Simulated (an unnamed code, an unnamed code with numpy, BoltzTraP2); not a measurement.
**Band extrema and thermoelectric coefficients of GaN**

Wanted: the gap, valleys, effective masses and constant-relaxation-time transport of GaN.

Program: the unnamed code. Level of theory: DFT PBEsol, scalar-relativistic, plane waves, PAW. Results are calculated unless marked as measured.

**What experiment says.**

“On the origin of Blue Luminescence in Mg doped GaN” (2017, arxiv:1708.04036) quotes from earlier work for GaN, wurtzite (literature experimental value, sample not described, 2 K): band gap (band gap at 2 K) 3.51 eV [Literature value quoted for comparison without method or sample details; may be an …].

“Temperature dependent photon emission spectra of free excitons in phonon field of GaN” (2005, arxiv:cond-mat/0501724) quotes from earlier work for GaN, wurtzite (literature value used as model input): effective mass (electron effective mass, quoted measured value) 0.2 m0 [literature value quoted in passing as well measured; method, direction and temperature …].

Most raw output is cut from this account.

The database entry behind the starting cell differs from later determinations by our own check (about 0.3 % short, ideal inner coordinate), so it need not match the best structure at ambient conditions.

## Step 1: Starting point

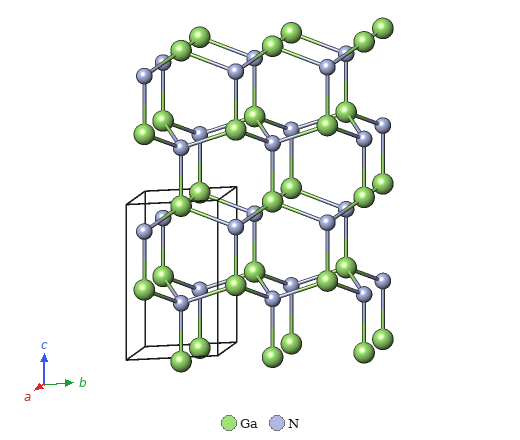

The cell as given, slightly off an axis (gallium green, nitrogen light blue). 2×3×2 cells are drawn. Some periodic images of atoms are drawn too.

Structure file:

```
Ga N
1.0
     3.18000    0.00000    0.00000
    -1.59000    2.75396    0.00000
     0.00000    0.00000    5.16600
Ga N
2 2
Cartesian
  0.0000 1.8360 0.0000
  1.5900 0.9180 2.5830
  0.0000 1.8360 1.9373
  1.5900 0.9180 4.5203
```

## Step 2: A first look on a coarse mesh

A coarse mesh with broad smearing shows cheaply whether there is a gap and how far the cell is from rest. The later settings follow from it.

The input, input.yaml:

```yaml
crystal:
  lattice:
    - [3.18, 0.0, 0.0]
    - [-1.59, 2.753961, 0.0]
    - [0.0, 0.0, 5.166]
  atoms:
    - { symbol: Ga, position: [0.333333, 0.666667, 0.0] }
    - { symbol: Ga, position: [0.666667, 0.333333, 0.5] }
    - { symbol: "N", position: [0.333333, 0.666667, 0.375] }
    - { symbol: "N", position: [0.666667, 0.333333, 0.875] }
kpoints:
  mp_grid: { grid: [6, 6, 4] }
hamiltonian:
  xc: pbesol
scf:
  occupations: { method: gaussian, width: 0.05 }
output:
  forces: true
  stress: true
  eigenvalues: true
```

On the command line:

```bash
$ dft run input.yaml --threads 4 --pin off --max-ram 9216MiB --backend cpu --events-out ev --progress --plain --runs-dir out
```

It took 0.76 s on 4 threads of Arm Neoverse V1, shared host; peak memory 0.32 GiB.

A gap read on the k-mesh alone can miss the band edges.

This step gave:

| Quantity | Value |
| --- | --- |
| free energy | -8245.6867 eV |
| pressure | 1.013 GPa |
| energy per atom | -2061.4217 eV |
| volume per atom | 11.31 Å³ |
| VBM k | 0, 0, 0 |
| CBM k | 0, 0, 0 |
| gap on the ground-state mesh | 1.906 eV |
| direct gap on the ground-state mesh | 1.906 eV |

Force by atom:

```csv
atom,x (eV/Å),y (eV/Å),z (eV/Å),size
Ga1,0.000,0.000,-0.133,0.133
Ga2,0.000,0.000,-0.133,0.133
N3,0.000,0.000,0.133,0.133
N4,0.000,0.000,0.133,0.133
```

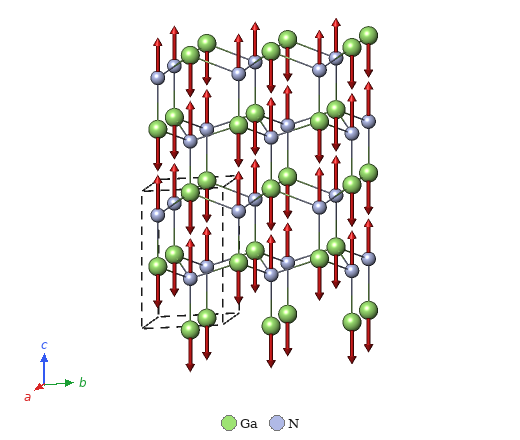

Force as arrows, the longest 0.133 eV/Å. 2×3×2 cells are drawn. Some periodic images of atoms are drawn too.

The cell starts compressed (1.0 GPa), and the mesh shows a gap of 1.91 eV.

## Step 3: The cell as tabulated

The cell keeps its given size, so that the results do not carry the functional's error in volume. The ions relax in it.

input.yaml, the sections that differ from step 2:

```yaml
kpoints:
  mp_grid: { grid: [12, 12, 6] }
scf:
  occupations: { method: gaussian, width: 0.02 }
output:
  forces: true
  stress: true
  eigenvalues: true
  populations: true
relax:
  adjacent_minimum: "off"
  f_tol: 0.001
  max_steps: 60
# crystal, hamiltonian: as in step 2
```

Run time: 8.9 s. Hardware: 4 threads; peak memory 0.43 GiB; 34 s of CPU time.

Step by step:

| step | energy less that of the first step (eV) | largest force component (eV/Å) |
| --- | --- | --- |
| 1 | 0.0000 | 0.1330 |
| 2 | -0.0007 | 0.0928 |
| 3 | -0.0014 | 0.0028 |
| 4 | -0.0014 | 0.0028 |
| 5 | -0.0014 | 0.0003 |

The run keeps the 12 symmetry operations that it works with, so distortions that break them were not tested.

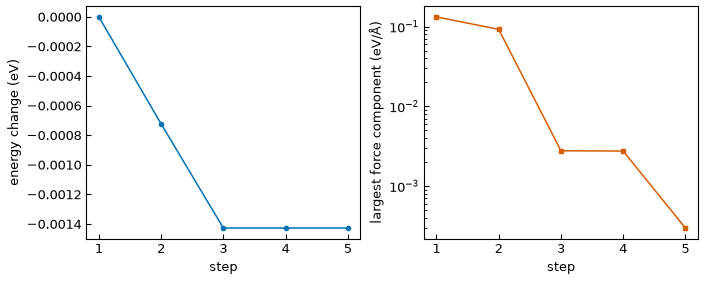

Energy and largest force along the relaxation.

Numbers from this step:

| Item | Value |
| --- | --- |
| free energy | -8245.6932 eV |
| pressure | 1.028 GPa |
| energy per atom | -2061.4233 eV |
| gap on the ground-state mesh | 1.921 eV |
| direct gap on the ground-state mesh | 1.921 eV |

The relaxation ends 0.4 meV an atom lower, with a largest force component of 3.0e-4 eV/Å.

## Step 4: Band mesh and path

A mesh of 24×24×12 points at fixed density shows where the extrema lie and feeds the interpolation.

The input, input.yaml:

```yaml
crystal:
  lattice:
    - [3.1800001247, 0.0, 0.0]
    - [-1.5900000623, 2.753960892, 0.0]
    - [0.0, 0.0, 5.166]
  atoms:
    - { symbol: Ga, position: [0.3333333333, 0.6666666667, -0.0010513031] }
    - { symbol: Ga, position: [0.6666666667, 0.3333333333, 0.4989486969] }
    - { symbol: "N", position: [0.3333333333, 0.6666666667, 0.3760513031] }
    - { symbol: "N", position: [0.6666666667, 0.3333333333, 0.8760513031] }
kpoints:
  mp_grid: { grid: [12, 12, 6] }
  band_path:
    path:
      - [[0.0, 0.0, 0.0], [0.5, 0.0, 0.0], [0.33333333, 0.33333333, 0.0], [0.0, 0.0, 0.0], [0.0, 0.0, 0.5], [0.5, 0.0, 0.5], [0.33333333, 0.33333333, 0.5], [0.0, 0.0, 0.5]]
      - [[0.5, 0.0, 0.5], [0.5, 0.0, 0.0]]
      - [[0.33333333, 0.33333333, 0.5], [0.33333333, 0.33333333, 0.0]]
    npoints: 8
hamiltonian:
  xc: pbesol
scf:
  occupations: { method: gaussian, width: 0.01 }
  n_extra_bands: 10
output:
  eigenvalues: true
  boltztrap: { nscf_kmesh: [24, 24, 12] }
checkpoint:
  read: start.run
  write: ck
  compress: false
  write_wavefunctions: false
  write_every: 100000
```

Elapsed: 13 s, on 4 threads; peak memory 0.49 GiB.

Numbers from this step:

```
free energy : -8245.6931 eV
```

The electronic bands at the labelled points (eV, zero at the Fermi level of the run; v1 is the highest filled band, c1 the lowest empty one):

| point | v4 | v3 | v2 | v1 | c1 | c2 | c3 |
| --- | --- | --- | --- | --- | --- | --- | --- |
| Γ | -2.02 | -0.99 | -0.96 | -0.96 | 0.96 | 3.25 | 8.21 |
| M | -5.25 | -3.77 | -3.22 | -1.98 | 3.98 | 4.58 | 5.02 |
| K | -6.37 | -4.00 | -4.00 | -3.74 | 4.07 | 6.88 | 6.88 |
| Γ | -2.02 | -0.99 | -0.96 | -0.96 | 0.96 | 3.25 | 8.21 |
| A | -1.50 | -1.50 | -1.50 | -1.50 | 3.27 | 3.27 | 7.46 |
| L | -2.95 | -2.95 | -2.88 | -2.88 | 3.37 | 3.37 | 6.78 |
| H | -5.26 | -5.26 | -2.45 | -2.45 | 5.44 | 5.44 | 6.27 |
| A | -1.50 | -1.50 | -1.50 | -1.50 | 3.27 | 3.27 | 7.46 |
| jump to L | -2.95 | -2.95 | -2.88 | -2.88 | 3.37 | 3.37 | 6.78 |
| M | -5.25 | -3.77 | -3.22 | -1.98 | 3.98 | 4.58 | 5.02 |
| jump to H | -5.26 | -5.26 | -2.45 | -2.45 | 5.44 | 5.44 | 6.27 |
| K | -6.37 | -4.00 | -4.00 | -3.74 | 4.07 | 6.88 | 6.88 |

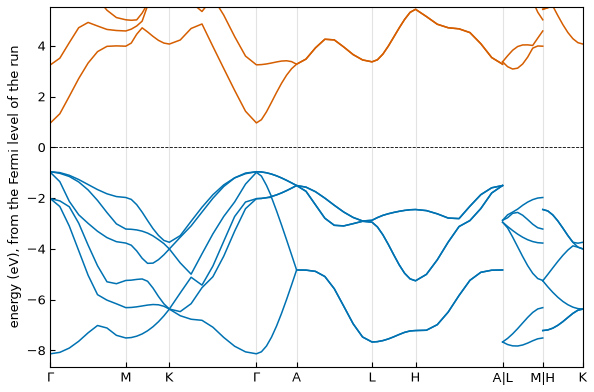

Electronic bands along the path; lines of filled and empty bands in two colours.

The path shows a direct gap of 1.92 eV (valence top at Γ, conduction bottom at Γ).

## Step 5: Curvature at the band edges

Central differences along 13 directions give the curvature at each extremum. Two step lengths are used, which the caption names.

input.yaml, the sections that differ from step 4:

```yaml
kpoints:
  mp_grid: { grid: [12, 12, 6] }
output:
  eigenvalues: true
  eigenstates:
    kpoints:
      - [0.0, 0.0, 0.0]
      - [0.004048902, -0.002024451, 0.0]
      - [0.0, 0.003506452, 0.0]
      - [0.0, 0.0, 0.006577555]
      - [0.002863006, 0.001047933, 0.0]
      - [0.002863006, -0.003910939, 0.0]
      - [0.002863006, -0.001431503, 0.004651034]
      - [0.002863006, -0.001431503, -0.004651034]
      [... 98 more points cut here ...]
# crystal, hamiltonian, scf, checkpoint: as in step 4
```

Run time: 5.3 s. Hardware: 4 threads; peak memory 0.41 GiB.

This step gave:

```
gap                             : 1.921 eV
least direct gap at the extrema : 1.921 eV
```

Principal masses from central differences at 0.008 and 0.03 1/Å; none where several bands meet, where no mass tensor could be fitted or where the gap at the point is too small for a parabola. Band extrema:

```csv
band,point,k1,k2,k3,valleys in the zone,degeneracy,E - E_VBM (eV),direct gap there (eV),m1 (m_e),m2 (m_e),m3 (m_e),DOS mass of one valley (m_e),conductivity mass (m_e),non-parabolicity (1/eV)
conduction,Γ,0,0,0,1,1,1.921,1.921,0.159,0.175,0.175,0.17,0.17,-
valence,Γ,0,0,0,1,2,0,1.921,-,-,-,-,-,-
```

Cartesian directions of the cell; blank where a level close by bends the branch within the step. Directional masses, by row:

```csv
band,point,branch from the edge,offset from the edge (eV),m along 100 (m_e),m along 010 (m_e),m along 001 (m_e),m along 110 (m_e),m along 101 (m_e),m along 011 (m_e),m along 111 (m_e)
conduction,Γ,1,0,0.175,0.175,0.159,0.175,0.167,0.167,0.17
valence,Γ,1,0,2.06,2.16,1.98,2.1,2.05,2.05,2.07
valence,Γ,2,0,0.171,0.17,1.98,0.172,0.305,0.305,0.246
valence,Γ,3,0.0261,-,-,0.0997,-,-,-,-
```

Band alignment, in eV, zero at the valence-band maximum:

```
              energy (eV)
conduction Γ         1.92
   valence Γ         0.00
   valence Γ         0.00
   valence Γ        -0.03
```

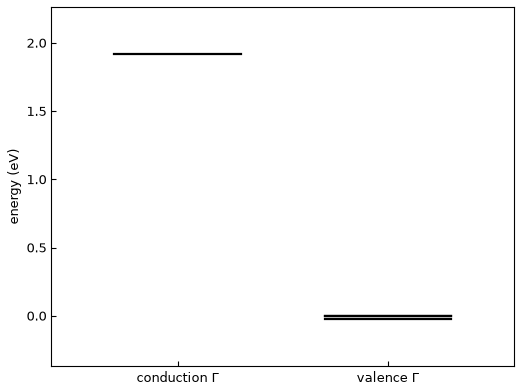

Band alignment.

The refined gap is 1.921 eV, within a few meV of the value on the ground-state mesh.

## Step 6: Transport from the interpolated bands

Boltzmann transport with one relaxation time: doping only moves the chemical potential, and τ drops out of the Seebeck and Hall coefficients.

This step: DFT PBEsol, scalar-relativistic, plane waves, PAW (unnamed code with numpy post-processing).

This step gave:

* hole density-of-states mass at 300 K: 2.56 m_e, all valleys
* electron density-of-states mass at 300 K: 0.172 m_e, all valleys; rough where light
* gap used: 1.921 eV

Rigid bands, constant relaxation time; rows that the mesh does not resolve are left out; y agrees with x. Transport, by row, the first 40 of 45 rows:

```csv
T (K),"doping (cm^-3, + holes)",mu - E_VBM (eV),S x (uV/K),S z (uV/K),sigma/tau x (1/(Ω m s)),sigma/tau z (1/(Ω m s)),kappa_e/tau x (W/(m K s)),kappa_e/tau z (W/(m K s)),S² sigma/tau x (W/(m K² s)),S² sigma/tau z (W/(m K² s)),"R_H, B along z (cm³/C)",Lorenz number (1e-8 V²/K²),conductivity mass (m_e),minority/majority carriers,mean S with tau ~ 1/DOS (uV/K)
300,-1.00e21,3.129,-8.5,-9.5,5.98e19,6.68e19,4.39e14,4.88e14,4.34e9,6.07e9,-0.00625,2.44,0.453,2.80e-54,0.5
300,-3.00e20,2.601,-15.5,-15.8,2.59e19,2.88e19,1.89e14,2.10e14,6.20e9,7.18e9,-0.0208,2.43,0.315,6.90e-45,-4.1
300,-1.00e20,2.297,-28.2,-28.3,1.10e19,1.22e19,7.91e13,8.77e13,8.75e9,9.82e9,-0.0625,2.4,0.247,2.60e-39,-9.9
300,-3.00e19,2.104,-57.1,-56.9,3.88e18,4.32e18,2.69e13,2.99e13,1.26e10,1.40e10,-0.208,2.31,0.21,1.50e-35,-32.8
300,-1.00e19,2.009,-105.7,-106,1.40e18,1.56e18,9.01e12,9.97e12,1.57e10,1.76e10,-0.625,2.13,0.193,1.90e-33,-71.3
300,-1.00e18,1.911,-270.8,-271.4,1.49e17,1.65e17,8.42e11,9.34e11,1.10e10,1.22e10,-6.24,1.88,0.182,8.20e-31,-223.3
300,-1.00e17,1.847,-465.1,-465.8,1.50e16,1.66e16,8.31e10,9.19e10,3.25e9,3.60e9,-62.4,1.84,0.181,9.60e-29,-415.5
300,1.00e17,0.1793,816.8,832.1,1.89e15,1.62e15,1.11e10,1.00e10,1.26e9,1.12e9,91.3,1.99,1.57,9.80e-29,766.8
300,1.00e18,0.1197,618.4,633.7,1.89e16,1.62e16,1.11e11,1.00e11,7.22e9,6.53e9,9.13,1.99,1.57,9.80e-31,568.6
300,3.00e18,0.0911,524,539.2,5.66e16,4.88e16,3.33e11,3.01e11,1.55e10,1.42e10,3.04,1.99,1.57,1.10e-31,474.2
300,1.00e19,0.0594,420.9,436,1.89e17,1.63e17,1.11e12,1.01e12,3.34e10,3.10e10,0.914,1.99,1.57,9.50e-33,371.6
300,3.00e19,0.0293,328.2,342.9,5.65e17,4.92e17,3.36e12,3.04e12,6.08e10,5.79e10,0.305,2,1.56,9.90e-34,280.1
300,1.00e20,-0.0077,230.8,244.2,1.88e18,1.67e18,1.14e13,1.04e13,9.99e10,9.98e10,0.0926,2.03,1.56,7.10e-35,186.7
300,3.00e20,-0.0517,151.4,161,5.60e18,5.25e18,3.51e13,3.30e13,1.28e11,1.36e11,0.0316,2.09,1.54,4.30e-36,116.2
300,1.00e21,-0.1313,81.1,85.3,1.89e19,1.90e19,1.26e14,1.26e14,1.24e11,1.38e11,0.00964,2.22,1.49,5.90e-38,59.5
600,-3.00e20,2.596,-31.3,-31.1,2.57e19,2.86e19,3.69e14,4.11e14,2.52e10,2.76e10,-0.0209,2.4,0.317,1.60e-22,-7.5
600,-1.00e20,2.289,-55.9,-56.2,1.08e19,1.20e19,1.49e14,1.66e14,3.39e10,3.80e10,-0.0628,2.3,0.251,1.80e-19,-22.5
600,-3.00e19,2.09,-107.5,-107.5,3.77e18,4.19e18,4.77e13,5.30e13,4.36e10,4.83e10,-0.209,2.11,0.216,2.80e-17,-67
600,-1.00e19,1.982,-177.9,-178,1.34e18,1.49e18,1.57e13,1.75e13,4.24e10,4.71e10,-0.628,1.96,0.203,6.90e-16,-131.3
600,-3.00e18,1.899,-271,-271.2,4.13e17,4.59e17,4.65e12,5.16e12,3.03e10,3.38e10,-2.09,1.88,0.197,1.10e-14,-220.5
600,-1.00e18,1.837,-362.3,-362.6,1.39e17,1.54e17,1.54e12,1.71e12,1.82e10,2.03e10,-6.27,1.85,0.196,1.10e-13,-310.4
600,-1.00e17,1.715,-559.2,-559.5,1.40e16,1.55e16,1.54e11,1.70e11,4.37e9,4.85e9,-62.7,1.83,0.195,1.20e-11,-506.6
600,1.00e17,0.4147,912.9,923.1,1.88e15,1.80e15,2.15e10,2.08e10,1.57e9,1.54e9,94.4,1.91,1.52,1.20e-11,866.8
600,1.00e18,0.2956,714.5,724.7,1.88e16,1.80e16,2.15e11,2.08e11,9.62e9,9.46e9,9.44,1.91,1.52,1.20e-13,668.4
600,3.00e18,0.2387,619.9,630.1,5.65e16,5.41e16,6.47e11,6.23e11,2.17e10,2.15e10,3.15,1.91,1.52,1.30e-14,573.8
600,1.00e19,0.1761,516.3,526.5,1.88e17,1.80e17,2.16e12,2.08e12,5.02e10,5.00e10,0.944,1.91,1.52,1.20e-15,470.5
600,3.00e19,0.1181,422.2,432.2,5.65e17,5.42e17,6.48e12,6.26e12,1.01e11,1.01e11,0.315,1.91,1.52,1.30e-16,376.8
600,1.00e20,0.0519,320.4,329.7,1.88e18,1.82e18,2.17e13,2.11e13,1.93e11,1.98e11,0.0947,1.93,1.51,1.10e-17,276.6
600,3.00e20,-0.0161,230.8,238.6,5.66e18,5.56e18,6.64e13,6.51e13,3.01e11,3.16e11,0.0317,1.95,1.5,9.70e-19,190.7
600,1.00e21,-0.1154,141.6,146,1.90e19,1.93e19,2.34e14,2.35e14,3.80e11,4.11e11,0.00952,2.05,1.48,4.30e-20,109.2
900,-3.00e20,2.586,-47,-46.8,2.54e19,2.82e19,5.35e14,5.95e14,5.61e10,6.19e10,-0.021,2.34,0.321,6.30e-15,-11.7
900,-1.00e20,2.275,-82.7,-82.9,1.06e19,1.17e19,2.09e14,2.32e14,7.22e10,8.06e10,-0.0632,2.2,0.257,1.00e-12,-38
900,-3.00e19,2.065,-148.6,-148.6,3.61e18,4.01e18,6.51e13,7.24e13,7.97e10,8.87e10,-0.211,2,0.226,5.20e-11,-98.6
900,-1.00e19,1.939,-228,-228.1,1.27e18,1.41e18,2.16e13,2.40e13,6.59e10,7.33e10,-0.632,1.9,0.214,7.90e-10,-174.7
900,-3.00e18,1.83,-325.6,-325.7,3.88e17,4.31e17,6.46e12,7.17e12,4.12e10,4.58e10,-2.11,1.85,0.21,1.10e-8,-270.5
900,-1.00e18,1.74,-418.4,-418.6,1.30e17,1.45e17,2.15e12,2.39e12,2.28e10,2.53e10,-6.32,1.83,0.209,1.00e-7,-362.6
900,-1.00e17,1.559,-616,-616.1,1.31e16,1.45e16,2.15e11,2.38e11,4.96e9,5.51e9,-63.2,1.83,0.208,1.10e-5,-559.9
900,1.00e17,0.6711,966.4,973.2,1.89e15,1.88e15,3.28e10,3.25e10,1.77e9,1.78e9,94.2,1.92,1.49,1.10e-5,911.3
900,1.00e18,0.4925,768.1,775,1.89e16,1.88e16,3.20e11,3.16e11,1.12e10,1.13e10,9.42,1.87,1.49,1.10e-7,722.9
900,3.00e18,0.4072,673.5,680.3,5.68e16,5.65e16,9.59e11,9.49e11,2.57e10,2.61e10,3.14,1.87,1.49,1.20e-8,628.3
```

Mean of the diagonal. Table of Seebeck coefficient by p-type doping:

```csv
p-type doping (cm^-3),300 K (μV/K),600 K (μV/K),900 K (μV/K)
1.0e17,822,916,969
1.0e18,624,718,770
3.0e18,529,623,676
1.0e19,426,520,572
3.0e19,333,426,478
1.0e20,235,324,375
3.0e20,155,233,282
1.0e21,82.5,143,186
```

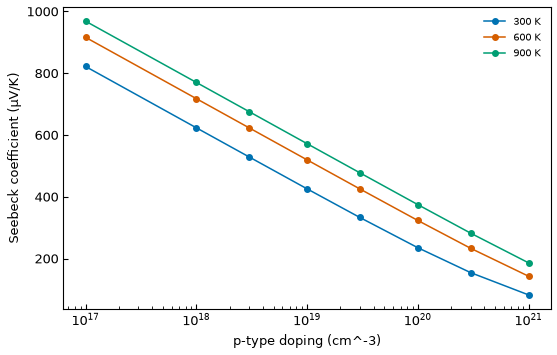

Seebeck coefficient, plotted against p-type doping.

Density of states against energy, zero at the valence-band maximum; read off at these points:

| energy (eV) | density of states (states/eV/cell) |
| --- | --- |
| -1.500 | 4.07 |
| -1.460 | 4.12 |
| -1.250 | 2.81 |
| -1.000 | 2.15 |
| -0.750 | 1.51 |
| -0.500 | 1.05 |
| -0.250 | 0.71 |
| 0.000 | 0.043 |
| 0.250 | 0 |
| 0.500 | 0 |
| 0.750 | 0 |
| 1.000 | 0 |
| 1.250 | 0 |
| 1.500 | 0 |
| 1.750 | 0 |
| 2.000 | 0.009 |
| 2.250 | 0.0210 |
| 2.500 | 0.026 |
| 2.750 | 0.0495 |
| 3.000 | 0.069 |
| 3.250 | 0.0975 |

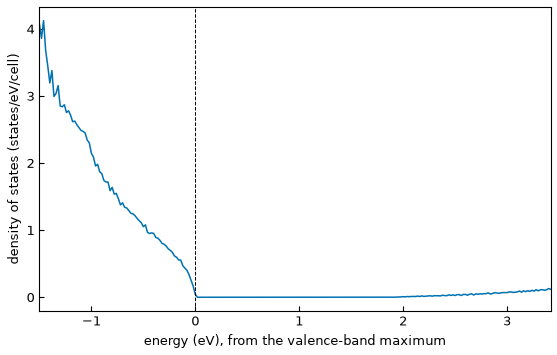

Density of states, plotted against energy.

Settings: bands on 24×24×12 points, 2657 star functions (5 a point), sums on 135×135×72; no shift of the gap.

The thermal density-of-states mass of electrons, 0.17 mₑ, agrees with 0.17 mₑ from the curvature and the valley count.

[end of part 1 of 2]

[Launcher and loader lines and one remark on files are left out of these logs.]

[Logs are printed without paths, hosts, clocks, repeated set-up lines and the standing remarks that a program may print on its own settings, such as how far it seeks lower states.]

[Hosts, paths, dates, database ids (printed as entryN), source tags and the programs' standing remarks are cut or masked in the printed files.]
